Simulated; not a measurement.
# Atoms in HgF₂

HgF₂ in the cubic space group Fm3̄m, a = 5.539 Å. The picture shows the structure after relaxing cell and atoms with PBEsol.

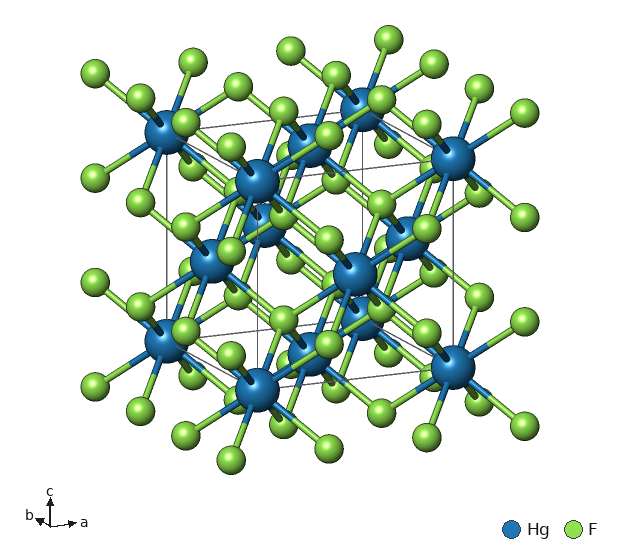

Thin lines mark the conventional cell. Atoms beyond the cell are drawn where they complete the neighbours of those inside.

Around each Hg lie eight F, at the corners of a regular cube, 2.40 Å away. The HgF₈ cubes share edges with one another. Each F is bound to four Hg. The bonds link all atoms into one three-dimensional net.

With 4 formula units in a cell of 169.9 Å³ the density is 9.33 g/cm³. The structure is taken as given: this run doesn't tell whether it is the form that the compound takes at room conditions.

Cost of the run (cell relaxation, PBEsol, HgF2, 3 atoms, k-mesh 8×8×8, cutoff 420 eV): 15 s of wall time on 1 thread of Intel Xeon Platinum 8488C (Sapphire Rapids), shared host.
